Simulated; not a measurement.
**Cl2FH2NSn: a spread of methods and bases**

Aim: run Cl2FH2NSn under a spread of inputs, and see what each costs and gives.

The runs use an electronic-structure code, Gaussian basis; the settings change from run to run.

## (1) The relaxed structure

The structure was relaxed beforehand with PBE0-D4 in a triple-zeta def2 set. Sn takes a core potential in def2 sets; no spin-orbit term is included.

7 atoms, charge 0, spin multiplicity 1.

Atoms are counted from 1 here; the program's logs count them from 0.

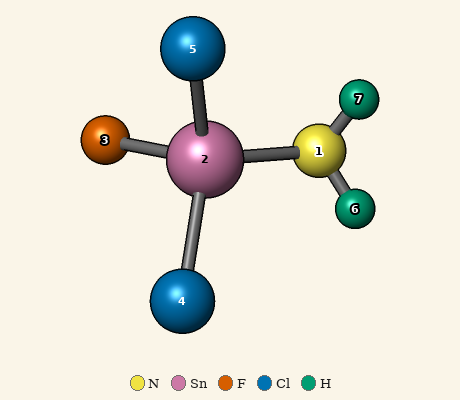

The geometry (nitrogen yellow, tin pink, fluorine orange, chlorine blue, hydrogen teal); atoms are numbered from 1 in the order of the file.

## (2) B97M-V/def2-SVPD

Options: unrestricted orbitals, atoms shaken by 0.03 Å, the search for lower states set to full.

in.yaml reads:

```yaml
crystal:
  periodic: [false, false, false]
  atoms:
    - {symbol: N, position_ang: [-0.340817, 0.577957, 1.164013]}
    - {symbol: Sn, position_ang: [0.316001, -0.386454, -0.405619]}
    - {symbol: F, position_ang: [1.577751, -1.669933, 0.111769]}
    - {symbol: Cl, position_ang: [-1.438833, -1.627488, -1.386835]}
    - {symbol: Cl, position_ang: [1.397170, 0.928601, -1.974783]}
    - {symbol: H, position_ang: [-1.372893, 0.495800, 1.290429]}
    - {symbol: H, position_ang: [-0.139324, 1.630193, 1.100610]}
basis:
  gaussian: {orbitals: def2-SVPD}
magnetization: {spin_polarized: true, initial_magnetization: 0}
hamiltonian: {xc: {name: B97M-V}}
scf: {lower_state_search: full}
```

Command:

```bash
> dft run in.yaml --threads 4 --pin off --events-out ev --progress --plain --max-ram 10444MiB
```

Standard output:

```text
Functional definition: B97M-V
  name "B97M-V"
  cite "Mardirossian & Head-Gordon, J. Chem. Phys. 142, 074111 (2015) doi:10.1063/1.4907719"
  cite "Becke, J. Chem. Phys. 107, 8554 (1997) doi:10.1063/1.475007"
  cite "Vydrov & Van Voorhis, J. Chem. Phys. 133, 244103 (2010) doi:10.1063/1.3521275"
  # Of w^i u^j: cxij and so on, Table III.
  parameter cx00 = 1.000
  parameter cx01 = 1.308
  parameter cx02 = 1.901
  parameter cx10 = 0.416
  parameter cx11 = 3.070
  parameter css00 = 1.000
  parameter css02 = -1.855
  parameter css10 = -5.668
  parameter css32 = -20.497
  parameter css42 = -20.364
  parameter cos00 = 1.000
  parameter cos01 = 1.573
  parameter cos03 = -6.298
  parameter cos10 = 2.535
  parameter cos32 = -6.427
  parameter b = 6.0
  parameter c = 0.01
  gx(w, u) = cx00 + cx01*u + cx02*u^2 + (cx10 + cx11*u)*w
  gss(w, u) = css00 + css02*u^2 + css10*w + (css32*w^3 + css42*w^4)*u^2
  gos(w, u) = cos00 + cos01*u + cos03*u^3 + cos10*w + cos32*w^3*u^2
  exchange = spin_sum(e_x_unif_s*gx(b97_w, b97_u_x))
  correlation = spin_sum(e_c_pw_mod_same_spin*gss(b97_w, b97_u_same))
      + integral(e_c_pw_mod_opposite_spin*gos(b97_w_opposite, b97_u_opposite)) + vv10(b, c)
1393 factors; their error is unknown
mean field evaluation 1: about -35092.0734 eV, gradient 4.8e1 eV
mean field evaluation 2: about -35051.3729 eV, gradient 1.0e2 eV
mean field evaluation 4: about -35100.9041 eV, gradient 7.2e0 eV
mean field evaluation 8: about -35101.1872 eV, gradient 4.5e-2 eV
mean field evaluation 16: about -35101.1498 eV, gradient 2.5e-5 eV
mean field -35101.14979861 eV, -1289.9434626851 hartree, gradient 2.5e-5 eV, S^2 0.000000; 0 other end points of the search recorded, 0 dependent functions left out
reference -35101.14987715 eV, -1289.9434655712 hartree; 37, 37 occupied and 108, 108 virtual orbitals, 1393 factors
Total energy: -35101.14987715 eV, -1289.9434655712 hartree
```

Run time: 13 s. Hardware: 4 threads of Arm Neoverse V1, shared host.

⟨S²⟩ 0.000.

## (3) revPBE0/def2-SVP

Options: multiplicity 3, atoms shaken by 0.15 Å.

in.yaml reads:

```yaml
crystal:
  periodic: [false, false, false]
  atoms:
    - {symbol: N, position_ang: [-0.412095, 0.520405, 1.284894]}
    - {symbol: Sn, position_ang: [0.324639, -0.548334, -0.253245]}
    - {symbol: F, position_ang: [1.787714, -1.634519, -0.050436]}
    - {symbol: Cl, position_ang: [-1.376128, -1.775668, -1.326585]}
    - {symbol: Cl, position_ang: [1.459582, 1.064444, -1.832567]}
    - {symbol: H, position_ang: [-1.460073, 0.609501, 1.201570]}
    - {symbol: H, position_ang: [-0.102905, 1.510118, 1.216696]}
basis:
  gaussian: {orbitals: def2-SVP}
magnetization: {spin_polarized: true, initial_magnetization: 2}
hamiltonian: {xc: {name: revPBE0}}
output: {forces: true}
```

The command is unchanged.

Standard output (excerpt; [...] marks lines left out):

```text
Functional definition: revPBE0
  name "revPBE0"
  cite "Zhang & Yang, Phys. Rev. Lett. 80, 890 (1998) doi:10.1103/PhysRevLett.80.890"
  cite "Adamo & Barone, J. Chem. Phys. 110, 6158 (1999) doi:10.1063/1.478522"
  cite "Perdew, Burke & Ernzerhof, Phys. Rev. Lett. 77, 3865 (1996) doi:10.1103/PhysRevLett.77.3865"
[...]
1031 factors; integrals over basis functions are off by at most 1.5e-3 eV
[...]
mean field -35098.73329861 eV, -1289.8546579481 hartree, gradient 1.3e-5 eV, S^2 2.009708; 7 other end points of the search recorded, 0 dependent functions left out
[...]
reference -35098.73333416 eV, -1289.8546592544 hartree; 38, 36 occupied and 62, 64 virtual orbitals, 1031 factors
Total energy: -35098.73333416 eV, -1289.8546592544 hartree
Atom 0 at    -0.412095     0.520405     1.284894 Å, force    -2.665034     3.227509     2.475531 eV/Å
Atom 1 at     0.324639    -0.548334    -0.253245 Å, force    -0.496314     0.172761    -3.704088 eV/Å
Atom 2 at     1.787714    -1.634519    -0.050436 Å, force     3.277211    -2.646556     0.952462 eV/Å
Atom 3 at    -1.376128    -1.775668    -1.326585 Å, force    -1.265396    -0.904684    -0.486316 eV/Å
Atom 4 at     1.459582     1.064444    -1.832567 Å, force     0.202590     0.711270    -0.269757 eV/Å
Atom 5 at    -1.460073     0.609501     1.201570 Å, force     0.743060    -0.306818     0.489965 eV/Å
Atom 6 at    -0.102905     1.510118     1.216696 Å, force     0.203882    -0.253482     0.542203 eV/Å
Dipole moment:    -0.515516     0.729481     0.824613 e Å
```

It took 6.5 s on 4 threads of Arm Neoverse V1, shared host.

Largest force 4.863 eV/Å, dipole 5.84 D, ⟨S²⟩ 2.010.

## (4) revPBE/def2-TZVPD

Set apart from the defaults: multiplicity 3, relativity set to scalar, the search for lower states set to full.

in.yaml reads:

```yaml
crystal:
  periodic: [false, false, false]
  atoms:
    - {symbol: N, position_ang: [-0.342702, 0.620896, 1.162296]}
    - {symbol: Sn, position_ang: [0.288305, -0.404703, -0.420699]}
    - {symbol: F, position_ang: [1.573711, -1.684235, 0.134362]}
    - {symbol: Cl, position_ang: [-1.387498, -1.636130, -1.390763]}
    - {symbol: Cl, position_ang: [1.392041, 0.910829, -1.943233]}
    - {symbol: H, position_ang: [-1.338324, 0.517757, 1.316624]}
    - {symbol: H, position_ang: [-0.124333, 1.607586, 1.095713]}
basis:
  gaussian: {orbitals: def2-TZVPD}
magnetization: {spin_polarized: true, initial_magnetization: 2}
hamiltonian: {xc: {name: revPBE}, pseudopotentials: {relativity: scalar}}
scf: {lower_state_search: full}
```

Launched as before.

Standard output (excerpt; [...] marks lines left out):

```text
Functional definition: revPBE
  name "revPBE"
  cite "Zhang & Yang, Phys. Rev. Lett. 80, 890 (1998) doi:10.1103/PhysRevLett.80.890"
  cite "Perdew, Burke & Ernzerhof, Phys. Rev. Lett. 77, 3865 (1996) doi:10.1103/PhysRevLett.77.3865"
[...]
1442 factors; their error is unknown
[...]
mean field -35184.98984291 eV, -1293.0245274843 hartree, gradient 3.9e-6 eV, S^2 2.003595; 19 other end points of the search recorded, 0 dependent functions left out
reference -35184.98993503 eV, -1293.0245308697 hartree; 38, 36 occupied and 205, 207 virtual orbitals, 1442 factors
Total energy: -35184.98993503 eV, -1293.0245308697 hartree
Relativity: scalar
```

Wall time 49 s (4 threads of Arm Neoverse V1, shared host); peak memory 0.91 GiB.

⟨S²⟩ 2.004.

## (5) B2GP-PLYP/def2-SVP

This run has unrestricted orbitals.

Edit in.yaml of step 4 so:

```diff
@@ -11,5 +11,5 @@
 basis:
-  gaussian: {orbitals: def2-TZVPD}
-magnetization: {spin_polarized: true, initial_magnetization: 2}
-hamiltonian: {xc: {name: revPBE}, pseudopotentials: {relativity: scalar}}
-scf: {lower_state_search: full}
+  gaussian: {orbitals: def2-SVP}
+magnetization: {spin_polarized: true, initial_magnetization: 0}
+hamiltonian: {xc: {name: B2GP-PLYP}}
+output: {forces: true}
```

Launched as before.

Standard output (excerpt; [...] marks lines left out):

```text
Functional definition: B2GP-PLYP
  name "B2GP-PLYP"
  cite "Karton, Tarnopolsky, Lamère, Schatz & Martin, J. Phys. Chem. A 112, 12868 (2008) doi:10.1021/jp801805p"
  cite "Becke, Phys. Rev. A 38, 3098 (1988) doi:10.1103/PhysRevA.38.3098"
  cite "Lee, Yang & Parr, Phys. Rev. B 37, 785 (1988) doi:10.1103/PhysRevB.37.785"
[...]
1032 factors; integrals over basis functions are off by at most 1.4e-3 eV
[...]
mean field -35075.28438863 eV, -1288.9929264004 hartree, gradient 3.9e-6 eV, S^2 0.000000; 0 other end points of the search recorded, 0 dependent functions left out
16 core orbitals not correlated: weight in the atoms' cores, before any rotation towards them, 1.000 or more for the frozen orbitals, at most 0.000 for the correlated occupied ones
reference -35075.28450281 eV, -1288.9929305964 hartree; 21, 21 occupied and 63, 63 virtual orbitals, 1032 factors
second order -22.91553125 eV of doubles, -0.00000000 eV of singles
[...]
Total energy: -35083.53409406 eV, -1289.2960974831 hartree
Atom 0 at    -0.342702     0.620896     1.162296 Å, force    -0.020654     0.061197     0.191302 eV/Å
Atom 1 at     0.288305    -0.404703    -0.420699 Å, force    -0.160433     0.183443     0.038858 eV/Å
Atom 2 at     1.573711    -1.684235     0.134362 Å, force     0.499267    -0.497181     0.213858 eV/Å
Atom 3 at    -1.387498    -1.636130    -1.390763 Å, force    -0.386253    -0.253426    -0.223147 eV/Å
Atom 4 at     1.392041     0.910829    -1.943233 Å, force     0.224349     0.306207    -0.343827 eV/Å
Atom 5 at    -1.338324     0.517757     1.316624 Å, force    -0.200954    -0.010516     0.083799 eV/Å
Atom 6 at    -0.124333     1.607586     1.095713 Å, force     0.044679     0.210275     0.039157 eV/Å
Dipole moment:    -0.453437     0.535914     0.169200 e Å
```

Wall time 7.5 s (4 threads of Arm Neoverse V1, shared host).

Largest force 0.736 eV/Å, dipole 3.47 D, ⟨S²⟩ 0.000.

## (6) SPW92/def2-mTZVPP

This run has atoms shaken by 0.03 Å, high accuracy.

in.yaml reads:

```yaml
crystal:
  periodic: [false, false, false]
  atoms:
    - {symbol: N, position_ang: [-0.315851, 0.598534, 1.179548]}
    - {symbol: Sn, position_ang: [0.295267, -0.453524, -0.442058]}
    - {symbol: F, position_ang: [1.584130, -1.699004, 0.194573]}
    - {symbol: Cl, position_ang: [-1.396474, -1.657206, -1.360473]}
    - {symbol: Cl, position_ang: [1.398585, 0.883442, -1.903626]}
    - {symbol: H, position_ang: [-1.327817, 0.537566, 1.280487]}
    - {symbol: H, position_ang: [-0.106388, 1.621687, 1.096812]}
basis:
  gaussian: {orbitals: def2-mTZVPP}
hamiltonian: {xc: {name: SPW92}}
accuracy: high
output: {forces: true}
```

Launched as before.

Standard output (excerpt; [...] marks lines left out):

```text
Functional definition: SPW92
  name "SPW92"
  cite "Dirac, Proc. Camb. Phil. Soc. 26, 376 (1930) doi:10.1017/S0305004100016108"
  cite "Slater, Phys. Rev. 81, 385 (1951) doi:10.1103/PhysRev.81.385"
  cite "Perdew & Wang, Phys. Rev. B 45, 13244 (1992) doi:10.1103/PhysRevB.45.13244"
[...]
2871 factors; integrals over basis functions are off by at most 6.0e-9 eV
[...]
mean field -35002.45616035 eV, -1286.3165383758 hartree, gradient 6.9e-8 eV, S^2 0.000000; 0 other end points of the search recorded, 0 dependent functions left out
[...]
reference -35002.45616472 eV, -1286.3165385366 hartree; 37, 37 occupied and 111, 111 virtual orbitals, 2871 factors
Total energy: -35002.45616472 eV, -1286.3165385366 hartree
Atom 0 at    -0.315851     0.598534     1.179548 Å, force     0.462550     0.636848    -0.232371 eV/Å
Atom 1 at     0.295267    -0.453524    -0.442058 Å, force    -0.250359     0.622865     1.068652 eV/Å
Atom 2 at     1.584130    -1.699004     0.194573 Å, force     0.216590    -0.277037     0.011903 eV/Å
Atom 3 at    -1.396474    -1.657206    -1.360473 Å, force    -0.384293    -0.341936    -0.260923 eV/Å
Atom 4 at     1.398585     0.883442    -1.903626 Å, force     0.340232     0.323584    -0.491713 eV/Å
Atom 5 at    -1.327817     0.537566     1.280487 Å, force    -0.393937    -0.152655     0.012594 eV/Å
Atom 6 at    -0.106388     1.621687     1.096812 Å, force     0.009216    -0.811670    -0.108142 eV/Å
Dipole moment:    -0.425163     0.473660     0.082016 e Å
```

It took 5.5 s on 4 threads of Arm Neoverse V1, shared host; peak memory 0.52 GiB.

Largest force 1.262 eV/Å, dipole 3.08 D.

[end of part 1 of 2]
